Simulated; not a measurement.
# The substitutional impurity Cl_N in Si3N4 (P6_3/m) at charge −1

Aim: the structure, spin and electronic states of Cl_N in Si3N4 (P6_3/m) with charge −1. The model is a cell of 126 host atoms with 1 N taken out and 1 Cl put in.

Program: an electronic-structure code. Level of theory: plane-wave PAW DFT, PBEsol; relaxation and single points of a defect supercell at fixed charge in a uniform background. Results are calculated unless marked as measured.

## 1. The starting structure

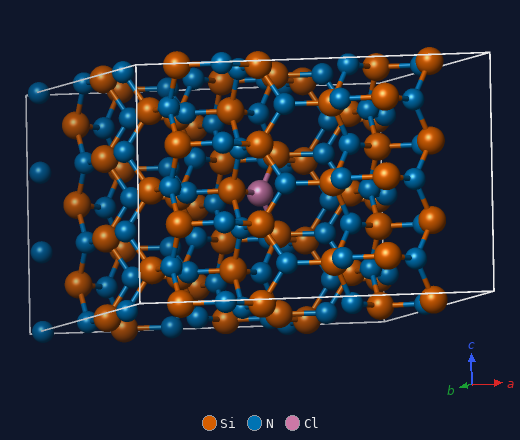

The cell as given, slightly off an axis (silicon orange, nitrogen blue, chlorine pink). Bonds to atoms that aren't drawn are left out. Some periodic images of atoms are drawn too.

The cell holds 126 atoms: 54 Si, 71 N and 1 Cl. Cell: a = 13.206 Å, b = 13.206 Å, c = 8.731 Å, α = 90.0°, β = 90.0°, γ = 120.0°. It derives from Si3N4 (space group P6_3/m). Nearest the centre at fractional (0.576, 0.453, 0.583): Cl83 at 0.00 Å, Si101 at 1.74 Å, Si59 at 1.74 Å, Si56 at 1.74 Å, N62 at 2.78 Å, N123 at 2.82 Å, N81 at 2.82 Å, N116 at 2.82 Å. The cell carries charge −1.

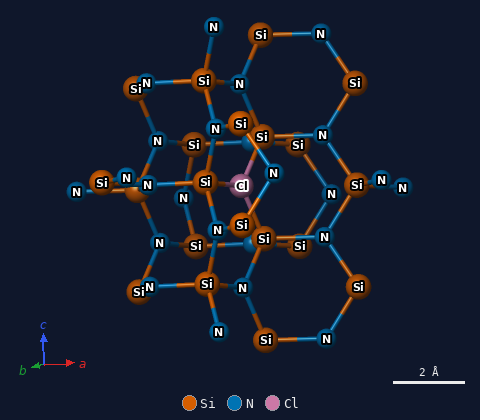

The atoms within 5 Å of the centre.

The host's dielectric constants go in as inputs: (4.29, 4.29, 4.37) for the electrons alone, (8.29, 8.29, 8.25) with the ions, from a response run on this crystal (DFPT, PBEsol) at that run's own cell.

The cell's shortest repeat is 8.7 Å.

The total moment is held at 1 μB.

## 2. Geometry, PBEsol

Each atom starts 0.05 Å or so off its site in a random direction: a symmetric start keeps its symmetry, and would miss off-centre moves and Jahn–Teller distortions. Forces are taken at one point at (¼, ¼, ¼). The cell holds 1 electron more than the neutral one, with a uniform background that keeps it neutral on the whole. The electron count is odd, so at least one spin is unpaired; this run locks the moment at 1 μB.

The input, qm1_M1.relax/input.yaml:

```yaml
crystal:
  lattice:
    - [11.43668588, 6.60297367, 0.0]
    - [-11.43668588, 6.60297367, 0.0]
    - [0.0, 0.0, 8.73076733]
  atoms:
    - { symbol: Si, position: [0.01950046, 0.80655545, 0.25] }
    - { symbol: Si, position: [0.3528338, 0.47322211, 0.25] }
    - { symbol: Si, position: [0.68616713, 0.13988878, 0.25] }
    - { symbol: Si, position: [0.21294502, 0.01950046, 0.08333333] }
    - { symbol: Si, position: [0.54627835, 0.68616713, 0.08333333] }
    - { symbol: Si, position: [0.87961168, 0.3528338, 0.08333333] }
    - { symbol: Si, position: [0.13988878, 0.45372165, 0.08333333] }
    - { symbol: Si, position: [0.47322211, 0.12038832, 0.08333333] }
    - { symbol: Si, position: [0.80655545, 0.78705498, 0.08333333] }
    - { symbol: Si, position: [0.19344455, 0.21294502, 0.25] }
    - { symbol: Si, position: [0.52677789, 0.87961168, 0.25] }
    - { symbol: Si, position: [0.86011122, 0.54627835, 0.25] }
    - { symbol: Si, position: [0.12038832, 0.6471662, 0.25] }
    - { symbol: Si, position: [0.45372165, 0.31383287, 0.25] }
    - { symbol: Si, position: [0.78705498, 0.98049954, 0.25] }
    - { symbol: Si, position: [0.31383287, 0.86011122, 0.08333333] }
    - { symbol: Si, position: [0.6471662, 0.52677789, 0.08333333] }
    - { symbol: Si, position: [0.98049954, 0.19344455, 0.08333333] }
    - { symbol: "N", position: [0.0, 0.66666667, 0.25] }
    - { symbol: "N", position: [0.33333333, 0.33333333, 0.25] }
    - { symbol: "N", position: [0.66666667, 0.0, 0.25] }
    - { symbol: "N", position: [0.0, 0.33333333, 0.08333333] }
    - { symbol: "N", position: [0.33333333, 0.0, 0.08333333] }
    - { symbol: "N", position: [0.66666667, 0.66666667, 0.08333333] }
    - { symbol: "N", position: [0.21345843, 0.45653274, 0.25] }
    - { symbol: "N", position: [0.54679176, 0.12319941, 0.25] }
    - { symbol: "N", position: [0.8801251, 0.78986608, 0.25] }
    - { symbol: "N", position: [0.09025902, 0.8801251, 0.08333333] }
    - { symbol: "N", position: [0.42359235, 0.54679176, 0.08333333] }
    - { symbol: "N", position: [0.75692569, 0.21345843, 0.08333333] }
    - { symbol: "N", position: [0.12319941, 0.57640765, 0.08333333] }
    - { symbol: "N", position: [0.45653274, 0.24307431, 0.08333333] }
    - { symbol: "N", position: [0.78986608, 0.90974098, 0.08333333] }
    - { symbol: "N", position: [0.21013392, 0.09025902, 0.25] }
    - { symbol: "N", position: [0.54346726, 0.75692569, 0.25] }
    - { symbol: "N", position: [0.87680059, 0.42359235, 0.25] }
    - { symbol: "N", position: [0.1198749, 0.21013392, 0.08333333] }
    - { symbol: "N", position: [0.45320824, 0.87680059, 0.08333333] }
    - { symbol: "N", position: [0.78654157, 0.54346726, 0.08333333] }
    - { symbol: "N", position: [0.24307431, 0.78654157, 0.25] }
    - { symbol: "N", position: [0.57640765, 0.45320824, 0.25] }
    - { symbol: "N", position: [0.90974098, 0.1198749, 0.25] }
    - { symbol: Si, position: [0.01950046, 0.80655545, 0.58333333] }
    - { symbol: Si, position: [0.3528338, 0.47322211, 0.58333333] }
    - { symbol: Si, position: [0.68616713, 0.13988878, 0.58333333] }
    - { symbol: Si, position: [0.21294502, 0.01950046, 0.41666667] }
    - { symbol: Si, position: [0.54627835, 0.68616713, 0.41666667] }
    - { symbol: Si, position: [0.87961168, 0.3528338, 0.41666667] }
    - { symbol: Si, position: [0.13988878, 0.45372165, 0.41666667] }
    - { symbol: Si, position: [0.47322211, 0.12038832, 0.41666667] }
    - { symbol: Si, position: [0.80655545, 0.78705498, 0.41666667] }
    - { symbol: Si, position: [0.19344455, 0.21294502, 0.58333333] }
    - { symbol: Si, position: [0.52677789, 0.87961168, 0.58333333] }
    - { symbol: Si, position: [0.86011122, 0.54627835, 0.58333333] }
    - { symbol: Si, position: [0.12038832, 0.6471662, 0.58333333] }
    - { symbol: Si, position: [0.45372165, 0.31383287, 0.58333333] }
    - { symbol: Si, position: [0.78705498, 0.98049954, 0.58333333] }
    - { symbol: Si, position: [0.31383287, 0.86011122, 0.41666667] }
    - { symbol: Si, position: [0.6471662, 0.52677789, 0.41666667] }
    - { symbol: Si, position: [0.98049954, 0.19344455, 0.41666667] }
    - { symbol: "N", position: [0.0, 0.66666667, 0.58333333] }
    - { symbol: "N", position: [0.33333333, 0.33333333, 0.58333333] }
    - { symbol: "N", position: [0.66666667, 0.0, 0.58333333] }
    - { symbol: "N", position: [0.0, 0.33333333, 0.41666667] }
    - { symbol: "N", position: [0.33333333, 0.0, 0.41666667] }
    - { symbol: "N", position: [0.66666667, 0.66666667, 0.41666667] }
    - { symbol: "N", position: [0.21345843, 0.45653274, 0.58333333] }
    - { symbol: "N", position: [0.54679176, 0.12319941, 0.58333333] }
    - { symbol: "N", position: [0.8801251, 0.78986608, 0.58333333] }
    - { symbol: "N", position: [0.09025902, 0.8801251, 0.41666667] }
    - { symbol: "N", position: [0.42359235, 0.54679176, 0.41666667] }
    - { symbol: "N", position: [0.75692569, 0.21345843, 0.41666667] }
    - { symbol: "N", position: [0.12319941, 0.57640765, 0.41666667] }
    - { symbol: "N", position: [0.45653274, 0.24307431, 0.41666667] }
    - { symbol: "N", position: [0.78986608, 0.90974098, 0.41666667] }
    - { symbol: "N", position: [0.21013392, 0.09025902, 0.58333333] }
    - { symbol: "N", position: [0.54346726, 0.75692569, 0.58333333] }
    - { symbol: "N", position: [0.87680059, 0.42359235, 0.58333333] }
    - { symbol: "N", position: [0.1198749, 0.21013392, 0.41666667] }
    - { symbol: "N", position: [0.45320824, 0.87680059, 0.41666667] }
    - { symbol: "N", position: [0.78654157, 0.54346726, 0.41666667] }
    - { symbol: "N", position: [0.24307431, 0.78654157, 0.58333333] }
    - { symbol: Cl, position: [0.57640765, 0.45320824, 0.58333333] }
    - { symbol: "N", position: [0.90974098, 0.1198749, 0.58333333] }
    - { symbol: Si, position: [0.01950046, 0.80655545, 0.91666667] }
    - { symbol: Si, position: [0.3528338, 0.47322211, 0.91666667] }
    - { symbol: Si, position: [0.68616713, 0.13988878, 0.91666667] }
    - { symbol: Si, position: [0.21294502, 0.01950046, 0.75] }
    - { symbol: Si, position: [0.54627835, 0.68616713, 0.75] }
    - { symbol: Si, position: [0.87961168, 0.3528338, 0.75] }
    - { symbol: Si, position: [0.13988878, 0.45372165, 0.75] }
    - { symbol: Si, position: [0.47322211, 0.12038832, 0.75] }
    - { symbol: Si, position: [0.80655545, 0.78705498, 0.75] }
    - { symbol: Si, position: [0.19344455, 0.21294502, 0.91666667] }
    - { symbol: Si, position: [0.52677789, 0.87961168, 0.91666667] }
    - { symbol: Si, position: [0.86011122, 0.54627835, 0.91666667] }
    - { symbol: Si, position: [0.12038832, 0.6471662, 0.91666667] }
    - { symbol: Si, position: [0.45372165, 0.31383287, 0.91666667] }
    - { symbol: Si, position: [0.78705498, 0.98049954, 0.91666667] }
    - { symbol: Si, position: [0.31383287, 0.86011122, 0.75] }
    - { symbol: Si, position: [0.6471662, 0.52677789, 0.75] }
    - { symbol: Si, position: [0.98049954, 0.19344455, 0.75] }
    - { symbol: "N", position: [0.0, 0.66666667, 0.91666667] }
    - { symbol: "N", position: [0.33333333, 0.33333333, 0.91666667] }
    - { symbol: "N", position: [0.66666667, 0.0, 0.91666667] }
    - { symbol: "N", position: [0.0, 0.33333333, 0.75] }
    - { symbol: "N", position: [0.33333333, 0.0, 0.75] }
    - { symbol: "N", position: [0.66666667, 0.66666667, 0.75] }
    - { symbol: "N", position: [0.21345843, 0.45653274, 0.91666667] }
    - { symbol: "N", position: [0.54679176, 0.12319941, 0.91666667] }
    - { symbol: "N", position: [0.8801251, 0.78986608, 0.91666667] }
    - { symbol: "N", position: [0.09025902, 0.8801251, 0.75] }
    - { symbol: "N", position: [0.42359235, 0.54679176, 0.75] }
    - { symbol: "N", position: [0.75692569, 0.21345843, 0.75] }
    - { symbol: "N", position: [0.12319941, 0.57640765, 0.75] }
    - { symbol: "N", position: [0.45653274, 0.24307431, 0.75] }
    - { symbol: "N", position: [0.78986608, 0.90974098, 0.75] }
    - { symbol: "N", position: [0.21013392, 0.09025902, 0.91666667] }
    - { symbol: "N", position: [0.54346726, 0.75692569, 0.91666667] }
    - { symbol: "N", position: [0.87680059, 0.42359235, 0.91666667] }
    - { symbol: "N", position: [0.1198749, 0.21013392, 0.75] }
    - { symbol: "N", position: [0.45320824, 0.87680059, 0.75] }
    - { symbol: "N", position: [0.78654157, 0.54346726, 0.75] }
    - { symbol: "N", position: [0.24307431, 0.78654157, 0.91666667] }
    - { symbol: "N", position: [0.57640765, 0.45320824, 0.91666667] }
    - { symbol: "N", position: [0.90974098, 0.1198749, 0.91666667] }
  host:
    repeats: [1, 1, 3]
    atoms:
      - { symbol: Si, position: [0.01950046, 0.80655545, 0.75] }
      - { symbol: Si, position: [0.3528338, 0.47322211, 0.75] }
      # ... 40 more atoms of the perfect host
total_charge: -1
basis:
  ecutwfc: 420
  xc_grid: 2
hamiltonian:
  xc: pbesol
  pseudopotentials: { kind: paw, paw: { folder: soft_1 }, xc_functional: pbe }
kpoints:
  mp_grid: { grid: [1, 1, 1], shift: [0.25, 0.25, 0.25] }
magnetization:
  spin_polarized: true
  initial_magnetization: 1
  spin_locking: { lock_magnetization: hard }
scf:
  occupations: { method: fixed }
  max_iter: 60
output:
  forces: true
  charged_corrections:
    epsilon: [4.29, 4.29, 4.37]
    static_epsilon: [8.29, 8.29, 8.25]
    defect_position: [0.576408, 0.453208, 0.583333]
relax:
  f_tol: 0.02
  max_steps: 80
  random_displacement: { amplitude: 0.05, seed: 2178 }
checkpoint:
  write: "../qm1_M1.relax.run"
  compress: false
  write_wavefunctions: true
  write_every: 100000
```

Started as:

```console
$ dft run input.yaml --threads 4 --pin off --max-ram 15073MiB --backend cpu --events-out ev --progress --plain --runs-dir out
```

Numbers of over 12 decimals in the logs are rounded to 6 here.

The program printed:

```text
[... repeated set-up lines and file paths are left out, and long positions are rounded to six places ...]
Engine: dft, x86_64-unknown-linux-gnu
Pseudopotentials: kind: paw
Pseudopotential: Si, paw, valence charge 4, recommended cutoff 420 eV (normal), soft_1/Si.paw
Pseudopotential: N, paw, valence charge 5, recommended cutoff 420 eV (normal), soft_1/N.paw
Pseudopotential: Cl, paw, valence charge 7, recommended cutoff 420 eV (normal), soft_1/Cl.paw
Functional definition: PBEsol
  exchange = pbesol_x
  correlation = pbesol_c
Crystal: 126 atoms, lattice volume = 1318.628 Å³
Basis set: ecut = 420 eV, 25805 PW (Γ), exchange–correlation on 180×180×120 points (8 copies of the dense FFT grid, shifted against one another)
Bands: 416, of which v1, the nominal top of the filled ones, is band 290 counted from 1 (289 counted from 0)
Symmetry: 1 space group operations
k-points: 1
Non-local potential: Si, projectors of the file, l = 0: 2, l = 1: 2, l = 2: 1
Non-local potential: N, projectors of the file, l = 0: 2, l = 1: 2, l = 2: 1
Non-local potential: Cl, projectors of the file, l = 0: 2, l = 1: 2, l = 2: 1
PAW form: soft (Blöchl's): semilocal exchange-correlation on the pseudo side does not see the compensation charge
PAW frozen core: Si, regenerated for the run's functional, and the local potential with it (the file was generated under x = pbe(κ = 0.804, μ = 0.219515), c = pbe(β = 0.066725))
PAW frozen core: N, regenerated for the run's functional, and the local potential with it (the file was generated under x = pbe(κ = 0.804, μ = 0.219515), c = pbe(β = 0.066725))
PAW frozen core: Cl, regenerated for the run's functional, and the local potential with it (the file was generated under x = pbe(κ = 0.804, μ = 0.219515), c = pbe(β = 0.066725))
PAW one-centre angular grid: Si, 110 points (default); XC on 64 Gauss nodes
PAW one-centre angular grid: N, 110 points (default); XC on 64 Gauss nodes
PAW one-centre angular grid: Cl, 110 points (default); XC on 64 Gauss nodes
Initial density: superposition of atomic densities (chi_scale 0.1, normalization cell, long waves kept (reshape's long-wave potential 0.10 eV rms))
Starting moments: Σ|m| = 1 μB on 126 of 126 sites
Initial wavefunctions: pseudopotential atomic-orbital guess
Functional: x = pbesol(κ = 0.804, μ = 0.123457), c = pbesol(β = 0.046)
SCF iter   1: F=—  HF=-61710.071242 eV  |F-HF|=—  |Δ(HF+E_count)|=         —  Δρ=7.31e-2 (↑7.25e-2 ↓7.31e-2)  dr2=2.96e2  dr2_m=4.71e-2  M=1.000 μB ∫|m|=1.006 μB  β_m=0.30  ethr=3.10e-3  ⟨swp⟩=7.0  Hψ=3318  notcnv=0  defer=244
preconditioner: auto → Resta (q_TF=auto, 2.379 Å⁻¹)  ε∞=3.6  [insulator: Δε(μ)=0.029 eV  Ē_g=15.356 eV  n_scr=282 (ndim 8)  ℏωp=24.6 eV  f_vac=0.010  ε∞_Penn≈3.6]
spin=Collinear: Resta preconditioning applied to the charge; magnetization (m = ρ↑ − ρ↓) channel mixes plain (no charge-response kernel on spin).
SCF iter   2: F=—  HF=-61638.633680 eV  |F-HF|=—  |Δ(HF+E_count)|=    7.14e1  Δρ=3.76e-2 (↑3.72e-2 ↓3.76e-2)  dr2=7.52e1  dr2_m=3.89e-2  M=1.000 μB ∫|m|=1.010 μB  β_m=0.44  ethr=3.10e-3  ⟨swp⟩=3.5  Hψ=1438  notcnv=0  defer=248
SCF iter   3: F=—  HF=-61617.392567 eV  |F-HF|=—  |Δ(HF+E_count)|=    2.12e1  Δρ=1.39e-2 (↑1.39e-2 ↓1.39e-2)  dr2=5.29e0  dr2_m=1.05e-2  M=1.000 μB ∫|m|=1.035 μB  β_m=0.68  ethr=3.10e-3  ⟨swp⟩=3.0  Hψ=1445  notcnv=0  defer=248
SCF iter   4: F=—  HF=-61616.575418 eV  |F-HF|=—  |Δ(HF+E_count)|=   8.17e-1  Δρ=3.61e-3 (↑2.41e-3 ↓3.61e-3)  dr2=8.51e-1  dr2_m=1.76e-2  M=1.000 μB ∫|m|=1.063 μB  β_m=0.60  ethr=9.14e-4  ⟨swp⟩=5.0  Hψ=1388  notcnv=0  defer=248
SCF iter   5: F=—  HF=-61616.478929 eV  |F-HF|=—  |Δ(HF+E_count)|=   9.65e-2  Δρ=1.25e-3 (↑8.16e-4 ↓1.25e-3)  dr2=7.18e-2  dr2_m=2.54e-3  M=1.000 μB ∫|m|=1.073 μB  β_m=0.80  ethr=1.47e-4  ⟨swp⟩=4.5  Hψ=1317  notcnv=0  defer=249
[...]
Magnetization: 1.0000 μB (290.0000 up, 289.0000 down)
Absolute magnetization: 1.0657 μB (∫|ρ↑−ρ↓|, with the PAW one-centre terms)
Spin contamination: 0.0028 ħ² per cell (⟨S²⟩ above its minimum at these occupations)
Per-site moments (μB) at R_I (Å): [(9.667240954670201e-5, 0.714014), (-1.2070023970120863e-6, 0.711121), (-3.2542978285106657e-6, 0.715762), [... 123 left out ...]
Free energy (F): -61630.845561 eV
Harris-Foulkes:  -61630.845561 eV  (|F-HF|=1.05e-9)
Internal energy: -61630.845561 eV  (E = F + TS)
E sigma→0 (E₀):  -61630.845561 eV
Fermi energy:    9.832435 (↑ 9.832435, ↓ 8.304152) eV
--- Per-component energies (eV) ---
  E_band       = 570.979133
  E_kinetic    = 11983.948598
  E_local      = -17842.510003  (includes V_loc(G=0)·N_el)
  E_nonlocal   = 3670.393595
  E_hartree    = 6261.977815
  E_xc         = -7430.776961
  E_vxc        = -8185.112342  (∫ρ·V_xc dr)
  E_paw        = -36312.270084  (= ΣΔE_a)
  E_vpaw       = -1579.760355  (= ΣTr[D̂ρ^β])
  E_aug_tail   = 0.063738  (compensation charges beyond the density's cutoff)
  E_ewald      = -21965.449985
  E_core_change = 3.777726  (= ΣΔE_core)
  E_smearing   = -0.000000  (= −TS)
  E_closure    = -0.000000  (closes the sum)
  E_deformation_potential = -16.361554  (in the stress; not in F)
  Σ components = -61630.845561   (vs F -61630.845561, Δ=0.00e0)
--- Forces (eV/Å), atoms counted from 1 ---
  atom   1  Si     0.00414888     0.00053248     0.00006982
  atom   2  Si    -0.00294862    -0.00090423     0.00090116
  [... 53 atoms left out ...]
  atom  56  Si     0.01845430     0.00782157    -0.01185757
  [... 2 atoms left out ...]
  atom  59  Si    -0.00340251     0.00522118    -0.00223299
  [... 2 atoms left out ...]
  atom  62  N     -0.00338833    -0.00392169     0.00201047
  [... 11 atoms left out ...]
  atom  74  N      0.00395482     0.00280498    -0.00653660
  [... 6 atoms left out ...]
  atom  81  N     -0.00016627    -0.00830006     0.00732371
  [... 1 atom left out ...]
  atom  83  Cl    -0.00465806    -0.01273987     0.00965121
  [... 17 atoms left out ...]
  atom 101  Si     0.00566972     0.00639595     0.00244096
  [... 6 atoms left out ...]
  atom 108  N     -0.00202310    -0.00394981     0.00084128
  [... 7 atoms left out ...]
  atom 116  N     -0.00207732    -0.00557909     0.00550423
  [... 6 atoms left out ...]
  atom 123  N     -0.00822238    -0.00158190    -0.00194643
  [... 3 atoms left out ...]
  max |Σ_I F_I| component: 7.31e-6 eV/Å
--- Charged-cell corrections in eV (Makov–Payne, q = -1.000 e, ε = [8.290, 8.290, 8.250]) ---
  F (periodic)     = -61630.845561  (uncorrected; the corrections below are reported, never added to it)
  E_corr1          = +0.218289  (monopole, q²α_M/2ε̄L, of the cell on which ε is isotropic)
  F Makov-Payne    = -61630.627272  (F + E_corr1; no measured alignment; for a localised charge, not one spread in a band: unchecked)
  no potential alignment in this run, which stands beside a crystal: run the host's input off dft write-host-input, and read the two finished runs by dft place-levels (neither reads a slab, a wire or a sheet, whose cell leaves a vacuum)
--- Band table (eV) ---
  k-point 0 ↑: bands = ["-9.7484", "-9.6115", "-9.5123", "-9.1125", [... 408 left out ...] "17.2180", "17.2302", "17.2583", "17.2774"]
  k-point 0 ↓: bands = ["-9.7454", "-9.6103", "-9.5048", "-9.1098", [... 408 left out ...] "17.2282", "17.2372", "17.2669", "17.2869"]
--- Relaxed structure (29 steps of the walk, 27 accepted, 0 SCFs on fresh bases) ---
  F+E_penalty+E_count = -61630.84556114 eV   max|allowed force component| = 1.845e-2 eV/Å
  atoms:
    - { symbol: Si, position: [0.019433, 0.807974, 0.248968] }
    - { symbol: Si, position: [0.352776, 0.474674, 0.250893] }
    [... 53 atoms left out ...]
    - { symbol: Si, position: [0.464154, 0.319848, 0.598865] }
    [... 2 atoms left out ...]
    - { symbol: Si, position: [0.653323, 0.533270, 0.422299] }
    [... 2 atoms left out ...]
    - { symbol: N, position: [0.337769, 0.336558, 0.586698] }
    [... 11 atoms left out ...]
    - { symbol: N, position: [0.441896, 0.237932, 0.423580] }
    [... 6 atoms left out ...]
    - { symbol: N, position: [0.797587, 0.561376, 0.411309] }
    [... 1 atom left out ...]
    - { symbol: Cl, position: [0.653461, 0.346727, 0.561564] }
    [... 17 atoms left out ...]
    - { symbol: Si, position: [0.632704, 0.516190, 0.734394] }
    [... 6 atoms left out ...]
    - { symbol: N, position: [0.661145, 0.662945, 0.746228] }
    [... 7 atoms left out ...]
    - { symbol: N, position: [0.444864, 0.233155, 0.760837] }
    [... 6 atoms left out ...]
    - { symbol: N, position: [0.783409, 0.548729, 0.746469] }
    [... 3 atoms left out ...]
[key lines of the parts left out:]
SCF converged after 7 iterations
```

The job ended after 17 min (4 threads of Intel Xeon Platinum 8124M at 3.00GHz (Skylake/Cascade Lake), shared host; peak memory 5.6 GiB; 65 min of CPU time).

(Part 1 of 2 ends here.)

[Logs are printed without paths, hosts, clocks, repeated set-up lines and the standing remarks that a program may print on its own settings, such as how far it seeks lower states.]

[Hosts, paths, dates, database ids (printed as entryN), source tags and the programs' standing remarks are cut or masked in the printed files.]

[A defect's name tells the site on which it was built; relaxed atoms can leave that site.]

[For some hosts the program warned that the k-mesh of the response run may be too coarse for force constants and the static dielectric constant; such warnings are not shown here.]
